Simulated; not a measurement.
# FeSe2: one candidate structure

Aim: relax FeSe2 from this start, structure listed in a database for this formula (Pa-3, No. 205), and see where it ends.

Program: an electronic-structure code. Level of theory: DFT PBE, scalar-relativistic, plane waves, PAW. These are calculated values, not measurements.

## 1. The starting structure

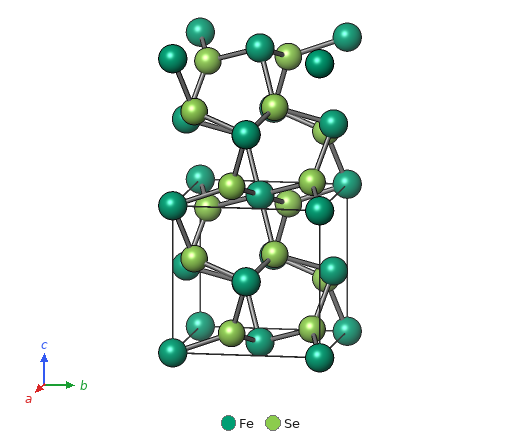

The starting structure, seen slightly off an axis (iron teal, selenium green). 1×1×2 cells are drawn. Atoms on the faces are drawn again on the opposite ones.

Coordinates:

```cif
data_structure
_symmetry_space_group_name_H-M 'P 1'
_symmetry_Int_Tables_number 1
_cell_length_a 5.7663
_cell_length_b 5.7663
_cell_length_c 5.7663
_cell_angle_alpha 90.000
_cell_angle_beta 90.000
_cell_angle_gamma 90.000
_cell_volume 191.73
loop_
_atom_site_label
_atom_site_type_symbol
_atom_site_fract_x
_atom_site_fract_y
_atom_site_fract_z
_atom_site_occupancy
Fe1 Fe 0.50000 0.50000 0.00000 1
Fe2 Fe 0.50000 0.00000 0.50000 1
Fe3 Fe 0.00000 0.50000 0.50000 1
Fe4 Fe 0.00000 0.00000 0.00000 1
Se1 Se 0.12273 0.87727 0.37727 1
Se2 Se 0.87727 0.37727 0.12273 1
Se3 Se 0.37727 0.12273 0.87727 1
Se4 Se 0.62273 0.62273 0.62273 1
Se5 Se 0.87727 0.12273 0.62273 1
Se6 Se 0.12273 0.62273 0.87727 1
Se7 Se 0.62273 0.87727 0.12273 1
Se8 Se 0.37727 0.37727 0.37727 1
```

## 2. A first look at the start

input.yaml reads:

```yaml
crystal:
  lattice:
    - [5.7663343, 0.0, 0.0]
    - [0.0, 5.7663343, 0.0]
    - [0.0, 0.0, 5.7663343]
  atoms:
    - { symbol: Fe, position: [0.5, 0.5, 0.0], spin: 4.0 }
    - { symbol: Fe, position: [0.5, 0.0, 0.5], spin: 4.0 }
    - { symbol: Fe, position: [0.0, 0.5, 0.5], spin: 4.0 }
    - { symbol: Fe, position: [0.0, 0.0, 0.0], spin: 4.0 }
    - { symbol: Se, position: [0.12273185, 0.87726815, 0.37726815] }
    - { symbol: Se, position: [0.87726815, 0.37726815, 0.12273185] }
    - { symbol: Se, position: [0.37726815, 0.12273185, 0.87726815] }
    - { symbol: Se, position: [0.62273185, 0.62273185, 0.62273185] }
    - { symbol: Se, position: [0.87726815, 0.12273185, 0.62273185] }
    - { symbol: Se, position: [0.12273185, 0.62273185, 0.87726815] }
    - { symbol: Se, position: [0.62273185, 0.87726815, 0.12273185] }
    - { symbol: Se, position: [0.37726815, 0.37726815, 0.37726815] }
basis:
  ecutwfc: 420
kpoints:
  mp_grid: { grid: [4, 4, 4] }
hamiltonian:
  xc: pbe
scf:
  occupations: { method: gaussian, width: 0.1 }
  lower_state_search: "off"
output:
  forces: true
  stress: true
  eigenvalues: true
  populations: true
magnetization:
  spin_polarized: true
```

The run is started by

```
dft run input.yaml --threads 1 --pin off --max-ram 2560MiB --backend cpu --events-out ev --progress --plain --runs-dir out
```

The log of the run, cut to the lines that bear on the results:

```text
Warning: RAYON_NUM_THREADS=1 ignored (pool sized by the plan → 1); use --threads N
[...]
Pseudopotentials: kind: paw
Pseudopotential: Fe, paw, valence charge 16, recommended cutoff 420 eV (normal), Fe.paw
Pseudopotential: Se, paw, valence charge 16, recommended cutoff 420 eV (normal), Se.paw
Functional definition: PBE
[...]
Crystal: 12 atoms, lattice volume = 191.734 Å³
Basis set: ecut = 420 eV, 3743 PW (Γ), exchange–correlation on 80×80×80 points (8 copies of the dense FFT grid, shifted against one another)
Bands: 125, of which v1, the nominal top of the filled ones, is band 96 counted from 1 (95 counted from 0)
Symmetry: 24 space group operations
Space group: Pa-3 (ITA 205), of the structure as read, at distance tolerance 5.8e-5 Å
Magnetic group: BNS 205.33 (UNI 1535), of the structure as read, at distance tolerance 5.8e-5 Å
k-points: 11 of 64
[...]
Starting moments: Σ|m| = 16 μB on 4 of 12 sites
[...]
SCF iter   1: F=—  HF=-61690.810007 eV  |F-HF|=—  |Δ(HF+E_count)|=         —  Δρ=2.86e-1 (↑4.90e-2 ↓2.86e-1)  dr2=1.78e2  dr2_m=4.12e1  M=2.170 μB ∫|m|=5.553 μB  β_m=0.30  ethr=3.10e-3  ⟨swp⟩=5.1  Hψ=8983  notcnv=0  defer=66
[...]
spin=Collinear: Kerker preconditioning applied to the charge; magnetization (m = ρ↑ − ρ↓) channel mixes plain (no charge-response kernel on spin).
[...]
spin-set hold released at iteration 3 (the charge has settled, or the pull on large starting moments outlasts its swing): the magnetisation degrees of freedom join the quasi-Newton model from the next iteration; the mixer history was flushed
[...]
WARN: the starting moments were not kept: the SCF closed with an absolute magnetisation of 1.8e-5 μB, where they sum to 16 μB in size (4 sites). That is at most 0.1 of that sum. Measured as dr2_m measures the in/out step, that magnetisation stands 2.8e-11 eV from none, at or under the [...]
SCF converged after 16 iterations
Magnetization: 0.0000 μB (96.0000 up, 96.0000 down)
Absolute magnetization: 0.0000 μB (∫|ρ↑−ρ↓|, with the PAW one-centre terms)
Spin contamination: 0.0000 ħ² per cell (⟨S²⟩ above its minimum at these occupations)
[...]
Free energy (F): -61678.472461 eV
[...]
E sigma→0 (E₀):  -61678.471251 eV
Entropy (-TS):   -0.002421 eV (-0.202 meV/atom)
Fermi energy:    14.163050 eV
[...]
--- Forces (eV/Å), atoms counted from 1 ---
  atom   1  Fe     0.00000000    -0.00000000    -0.00000000
  atom   2  Fe     0.00000000    -0.00000000    -0.00000000
  atom   3  Fe     0.00000000    -0.00000000     0.00000000
  atom   4  Fe     0.00000000    -0.00000000    -0.00000000
  atom   5  Se     0.19560892    -0.19560892    -0.19560892
  atom   6  Se    -0.19560892    -0.19560892     0.19560892
  atom   7  Se    -0.19560892     0.19560892    -0.19560892
  atom   8  Se     0.19560892     0.19560892     0.19560892
[...]
--- Stress (GPa, compression-positive) ---
        1.133838       0.000000       0.000000
        0.000000       1.133838       0.000000
        0.000000       0.000000       1.133838
  P = ⅓ Tr σ = 1.1338 GPa (11.338 kbar)
--- Band table (eV; the first three rows and the last of 22) ---
[...]
--- Löwdin populations: 12 sites ---
  site symbol       q [e]    m [muB]
     0     Fe     15.7158    -0.0000
     1     Fe     15.7158    -0.0000
     2     Fe     15.7158    -0.0000
     3     Fe     15.7158    -0.0000
     4     Se     15.9983     0.0000
     5     Se     15.9983     0.0000
     6     Se     15.9983     0.0000
     7     Se     15.9983     0.0000
     8     Se     15.9983     0.0000
     9     Se     15.9983     0.0000
    10     Se     15.9983     0.0000
    11     Se     15.9983     0.0000
  spilling = 0.005992 (of n_electrons = 192.000000)
```

It took 81 s on 1 thread of Arm Neoverse V1, shared host; peak memory 0.78 GiB.

Per atom:

| atom | Löwdin electrons |
| --- | --- |
| Fe1 | 15.72 |
| Fe2 | 15.72 |
| Fe3 | 15.72 |
| Fe4 | 15.72 |
| Se5 | 16.00 |
| Se6 | 16.00 |
| Se7 | 16.00 |
| Se8 | 16.00 |
| Se9 | 16.00 |
| Se10 | 16.00 |
| Se11 | 16.00 |
| Se12 | 16.00 |

The Löwdin counts miss 1.15 of the 192 electrons, which the atomic orbitals do not span, so they are no charges.

Read-out: pressure 1.1 GPa, largest force 0.34 eV/Å, gap on this mesh 0.19 eV. By this gap the next run takes a mesh of 6×6×6 and a smearing of 0.01 eV.

## 3. Full relaxation

input.yaml reads:

```yaml
crystal:
  lattice:
    - [5.7663343, 0.0, 0.0]
    - [0.0, 5.7663343, 0.0]
    - [0.0, 0.0, 5.7663343]
  atoms:
    - { symbol: Fe, position: [0.5, 0.5, 0.0] }
    - { symbol: Fe, position: [0.5, 0.0, 0.5] }
    - { symbol: Fe, position: [0.0, 0.5, 0.5] }
    - { symbol: Fe, position: [0.0, 0.0, 0.0] }
    - { symbol: Se, position: [0.12273185, 0.87726815, 0.37726815] }
    - { symbol: Se, position: [0.87726815, 0.37726815, 0.12273185] }
    - { symbol: Se, position: [0.37726815, 0.12273185, 0.87726815] }
    - { symbol: Se, position: [0.62273185, 0.62273185, 0.62273185] }
    - { symbol: Se, position: [0.87726815, 0.12273185, 0.62273185] }
    - { symbol: Se, position: [0.12273185, 0.62273185, 0.87726815] }
    - { symbol: Se, position: [0.62273185, 0.87726815, 0.12273185] }
    - { symbol: Se, position: [0.37726815, 0.37726815, 0.37726815] }
basis:
  ecutwfc: 420
kpoints:
  mp_grid: { grid: [6, 6, 6] }
hamiltonian:
  xc: pbe
scf:
  occupations: { method: gaussian, width: 0.01 }
output:
  forces: true
  stress: true
  eigenvalues: true
relax:
  adjacent_minimum: "off"
  f_tol: 0.01
  max_steps: 80
  cell: { stress_tol: 0.05 }
```

The run is started by

```
dft run input.yaml --threads 1 --pin off --max-ram 2560MiB --backend cpu --events-out ev --progress --plain --runs-dir out
```

The log of the run:

```text
Warning: RAYON_NUM_THREADS=1 ignored (pool sized by the plan → 1); use --threads N
Engine: dft, aarch64-unknown-linux-gnu
[... 4 set-up lines as earlier in the session ...]
  parameter kappa = 0.804
  parameter beta = 0.06672455060314922
  exchange = pbe_x(kappa = kappa, mu = beta*pi^2/3)
  correlation = pbe_c(beta = beta)
Crystal: 12 atoms, lattice volume = 191.734 Å³
Basis set: ecut = 420 eV, 3743 PW (Γ), exchange–correlation on 80×80×80 points (8 copies of the dense FFT grid, shifted against one another)
Bands: 116, of which v1, the nominal top of the filled ones, is band 96 counted from 1 (95 counted from 0)
[... 2 set-up lines as earlier in the session ...]
k-points: 24 of 216
Non-local potential: Fe, projectors of the file, l = 0: 3, l = 1: 2, l = 2: 3, l = 3: 1
Non-local potential: Se, projectors of the file, l = 0: 2, l = 1: 2, l = 2: 3, l = 3: 1
PAW form: soft (Blöchl's): semilocal exchange-correlation on the pseudo side does not see the compensation charge
PAW one-centre angular grid: Fe, 590 points (default); XC on 64 Gauss nodes
PAW one-centre angular grid: Se, 590 points (default); XC on 64 Gauss nodes
Initial density: superposition of atomic densities (neutral atoms: chi_scale 0, normalization atom), corrected by the library's trained network
Initial wavefunctions: pseudopotential atomic-orbital guess
Functional: x = pbe(κ = 0.804, μ = 0.2195149727645171), c = pbe(β = 0.06672455060314922)
SCF iter   1: F=—  HF=-61678.473672 eV  |F-HF|=—  |Δ(HF+E_count)|=         —  Δρ=3.93e-3  dr2=1.30e-2  ethr=1.77e-3  ⟨swp⟩=6.0  Hψ=9787  notcnv=0  defer=4
preconditioner: auto → Resta (q_TF=auto, 2.729 Å⁻¹)  ε∞=8.2  [insulator: Δε(μ)=0.174 eV  Ē_g=8.919 eV  σ=0.010 eV  W_gap=1.00  n_scr=80 (ndim 8)  ℏωp=24.0 eV  f_vac=0.000  D(μ)=0.00/eV (n_scr^D=0)  ε∞_Penn≈8.2]
SCF iter   2: F=—  HF=-61678.473791 eV  |F-HF|=—  |Δ(HF+E_count)|=   1.19e-4  Δρ=1.55e-3  dr2=2.16e-3  ethr=6.78e-6  ⟨swp⟩=2.0  Hψ=5644  notcnv=0  defer=344
SCF iter   3: F=—  HF=-61678.474126 eV  |F-HF|=—  |Δ(HF+E_count)|=   3.35e-4  Δρ=4.52e-4  dr2=2.00e-4  ethr=1.12e-6  ⟨swp⟩=2.0  Hψ=2950  notcnv=0  defer=344
SCF iter   4: F=—  HF=-61678.474214 eV  |F-HF|=—  |Δ(HF+E_count)|=   8.76e-5  Δρ=8.42e-5  dr2=1.11e-5  ethr=1.04e-7  ⟨swp⟩=2.0  Hψ=3729  notcnv=0  defer=344
SCF iter   5: F=—  HF=-61678.474090 eV  |F-HF|=—  |Δ(HF+E_count)|=   1.24e-4  Δρ=3.79e-5  dr2=2.76e-6  ethr=5.80e-9  ⟨swp⟩=2.0  Hψ=4204  notcnv=0  defer=344
SCF iter   6: F=—  HF=-61678.474090 eV  |F-HF|=—  |Δ(HF+E_count)|=   8.59e-7  Δρ=1.20e-5  dr2=2.10e-7  ethr=1.44e-9  ⟨swp⟩=2.6  Hψ=4329  notcnv=0  defer=344
SCF iter   7: F=-61678.474091 eV  HF=-61678.474091 eV  |F-HF|=1.06e-9  |Δ(HF+E_count)|=   1.39e-7  Δρ=2.05e-6  dr2=6.94e-9  ethr=5.21e-11  ⟨swp⟩=8.3  Hψ=12417  notcnv=0
SCF 1 converged in 7 iterations: F = -61678.474091 eV  dr2 = 6.94e-9
relax step   1: F+E_penalty+E_count = -61678.47409058 eV  Δ(F+E_penalty+E_count) = +0.000e0 eV  max|allowed force component| = 1.919e-1 eV/Å  Δτ_max = 0.0000 Å  P = +1.137 GPa  Ω = 191.734 Å³  (7 SCF iters, dr2 threshold 1.00e-7 eV, accepted)
[... 13 lines left out ...]
relax step   2: F+E_penalty+E_count = -61678.50552211 eV  Δ(F+E_penalty+E_count) = -3.143e-2 eV  max|allowed force component| = 3.420e-2 eV/Å  Δτ_max = 0.0176 Å  P = +0.096 GPa  Ω = 192.954 Å³  energy of the carried Pulay correction = -2.359e-4 eV  (6 SCF iters, dr2 threshold 1.20e-6 eV, accepted)
[... 11 lines left out ...]
relax step   3: F+E_penalty+E_count = -61678.50658303 eV  Δ(F+E_penalty+E_count) = -1.061e-3 eV  max|allowed force component| = 6.294e-3 eV/Å  Δτ_max = 0.0039 Å  P = -0.007 GPa  Ω = 193.050 Å³  energy of the carried Pulay correction = -2.543e-4 eV  (6 SCF iters, dr2 threshold 7.31e-8 eV, accepted)
[... 17 lines left out ...]
relax step   4: F+E_penalty+E_count = -61678.50679743 eV  Δ(F+E_penalty+E_count) = -2.144e-4 eV  max|allowed force component| = 6.279e-3 eV/Å  Δτ_max = 0.0000 Å  P = -0.006 GPa  Ω = 193.050 Å³  stress off target by 6.49e-3 GPa  SCF on the basis re-selected at this cell (its energy is not comparable with the rows above)  (9 SCF iters)
basis re-selected at this cell: Δ(F+E_penalty+E_count) = -2.144e-4 eV, ΔP = +0.001 GPa vs the last step (what re-selecting the basis moved, of the pressure what is left beyond the Pulay correction that the steps carried, after the strain that the cell walked since its last selection, with what the two solves' SCF thresholds leave and, on support functions, any second-order correction that the steps lacked; it is no measure of the basis error at this ecutwfc). This SCF's stress stands 6.49e-3 GPa from its target on what of the cell is left free (relax.cell.stress_tol is 5.00e-2 GPa) and its largest allowed force component is 6.28e-3 eV/Å (relax.f_tol is 1.00e-2 eV/Å): within both
SCF converged after 9 iterations
Free energy (F): -61678.506797 eV
Harris-Foulkes:  -61678.506797 eV  (|F-HF|=1.46e-11)
Internal energy: -61678.506702 eV  (E = F + TS)
E sigma→0 (E₀):  -61678.506750 eV
Entropy (-TS):   -0.000095 eV (-0.008 meV/atom)
Fermi energy:    13.886909 eV
--- Per-component energies (eV) ---
  E_band       = -3515.220256
  E_kinetic    = 2371.862995
  E_local      = -25788.378762  (includes V_loc(G=0)·N_el)
  E_nonlocal   = -3888.343416
  E_hartree    = 12322.993957
  E_xc         = -1311.858922
  E_vxc        = -1402.807366  (∫ρ·V_xc dr)
  E_paw        = -20760.583159  (= ΣΔE_a)
  E_vpaw       = 546.459847  (= ΣTr[D̂ρ^β])
  E_aug_tail   = -0.001501  (compensation charges beyond the density's cutoff)
  E_ewald      = -24624.197894
  E_smearing   = -0.000095  (= −TS)
  E_closure    = -0.000000  (closes the sum)
  Σ components = -61678.506797   (vs F -61678.506797, Δ=0.00e0)
--- Forces (eV/Å), atoms counted from 1 ---
  atom   1  Fe     0.00000000    -0.00000000    -0.00000000
  atom   2  Fe     0.00000000    -0.00000000    -0.00000000
  atom   3  Fe    -0.00000000     0.00000000    -0.00000000
  atom   4  Fe     0.00000000    -0.00000000    -0.00000000
  atom   5  Se     0.00627937    -0.00627937    -0.00627937
  atom   6  Se    -0.00627937    -0.00627937     0.00627937
  atom   7  Se    -0.00627937     0.00627937    -0.00627937
  atom   8  Se     0.00627937     0.00627937     0.00627937
  atom   9  Se    -0.00627937     0.00627937     0.00627937
  atom  10  Se     0.00627937     0.00627937    -0.00627937
  atom  11  Se     0.00627937    -0.00627937     0.00627937
  atom  12  Se    -0.00627937    -0.00627937    -0.00627937
  max |Σ_I F_I| component: 6.94e-18 eV/Å
--- Stress (GPa, compression-positive) ---
       -0.006487       0.000000       0.000000
        0.000000      -0.006487      -0.000000
        0.000000      -0.000000      -0.006487
  P = ⅓ Tr σ = -0.0065 GPa (-0.065 kbar)
--- Band table (eV; the first three rows and the last of 24) ---
  k-point 0: bands = ["-72.3028", "-72.3027", "-72.3027", "-72.3027", "-38.5060", "-38.5060", "-38.5060", "-38.5056", "-38.5056", "-38.5055", "-38.5055", "-38.5055", "-38.1999", "-38.1999", "-38.1999", "-38.1997", "-34.3846", "-34.3846", "-34.3846", "-34.3831", "-34.3381", "-34.3359", "-34.3359", "-34.3359", "-34.3283", "-34.3283", "-34.3283", "-34.3261", "-34.3261", "-34.3256", "-34.3256", "-34.3256", "-34.3141", "-34.3141", "-34.3139", "-34.3139", "-34.3139", "-34.3127", "-34.3127", "-34.3127", "-34.2124", "-34.2124", "-34.2124", "-34.2112", "-34.2112", "-34.2112", "-34.2103", "-34.2103", "-34.2086", "-34.2086", "-34.2086", "-34.2082", "-34.2082", "-34.2078", "-34.2078", "-34.2078", "-2.1932", "-0.0584", "-0.0584", "-0.0584", "1.1895", "1.1895", "1.1895", "2.4691", "7.8649", "7.8649", "7.8649", "8.5993", "8.5993", "8.5993", "9.2114", "9.2114", "9.2114", "9.4369", "9.4369", "10.6012", "10.6469", "10.6469", "10.6469", "10.9513", "10.9513", "12.1453", "12.1453", "12.1453", "13.0767", "13.0767", "13.0767", "13.3492", "13.3492", "13.4969", "13.4969", "13.4969", "13.7490", "13.7490", "13.7490", "13.7671", "13.8868", "14.9192", "14.9192", "14.9192", "16.5445", "16.5445", "16.5445", "16.8149", "16.8149", "16.8149", "17.5213", "17.5213", "20.7177", "20.7246", "20.7246", "20.7246", "22.1962", "22.1962", "22.1962", "22.8089"]
[... 3 lines left out ...]
--- Relaxed structure (3 steps of the walk, 3 accepted, 1 SCFs on fresh bases) ---
  F+E_penalty+E_count = -61678.50679743 eV   max|allowed force component| = 6.279e-3 eV/Å   (the final SCF, on the basis selected at the relaxed cell)
  cell:  # Å, volume = 193.0496 Å³
    - [5.779491528809226, -4.172848212839011e-34, 0.0]
    - [-4.81482486096809e-34, 5.779491528809226, 0.0]
    - [6.419766481290786e-35, 0.0, 5.779491528809226]
  atoms:
    - { symbol: Fe, position: [0.5, 0.5, -3.760455485508373e-20] }
    - { symbol: Fe, position: [0.5, -5.0139406473444953e-20, 0.5] }
    - { symbol: Fe, position: [6.267425809180651e-21, 0.5, 0.5] }
    - { symbol: Fe, position: [6.2674258091806094e-21, -5.013940647344494e-20, -3.760455485508373e-20] }
    - { symbol: Se, position: [0.12488124308330321, 0.8751187569166966, 0.37511875691669677] }
    - { symbol: Se, position: [0.8751187569166966, 0.37511875691669677, 0.12488124308330321] }
    - { symbol: Se, position: [0.37511875691669677, 0.12488124308330321, 0.8751187569166966] }
    - { symbol: Se, position: [0.6248812430833032, 0.6248812430833032, 0.6248812430833032] }
    - { symbol: Se, position: [0.8751187569166966, 0.12488124308330321, 0.6248812430833032] }
    - { symbol: Se, position: [0.12488124308330321, 0.6248812430833032, 0.8751187569166966] }
    - { symbol: Se, position: [0.6248812430833032, 0.8751187569166966, 0.12488124308330321] }
    - { symbol: Se, position: [0.37511875691669677, 0.37511875691669677, 0.37511875691669677] }
```

Run time: 3 min. Hardware: 1 thread of Arm Neoverse V1, shared host; peak memory 0.7 GiB.

The steps of the relaxation:

```csv
step,E - E(step 1) (eV/cell),largest force component (eV/Å),pressure (GPa),volume (Å³)
1,0.0000,0.1919,1.14,191.73
2,-0.0314,0.0342,0.10,192.95
3,-0.0325,0.0063,-0.01,193.05
4,-0.0327,0.0063,-0.01,193.05
```

Step 1 is the start. Step 4 repeats the geometry before it on a plane-wave basis chosen anew for that cell, so its energy need not be comparable with the rows above.

|  | before | after | change |
| --- | --- | --- | --- |
| a (Å) | 5.766 | 5.779 | +0.2 % |
| b (Å) | 5.766 | 5.779 | +0.2 % |
| c (Å) | 5.766 | 5.779 | +0.2 % |
| volume (Å³/atom) | 15.98 | 16.09 | +0.7 % |
| shortest distance (Å) | 2.395 | 2.396 | +0.1 % |
| space group (0.01 Å) | Pa-3 | Pa-3 | same |

The run keeps the 24 symmetry operations of the start, so it could not have lowered the symmetry.

[end of part 1 of 2]
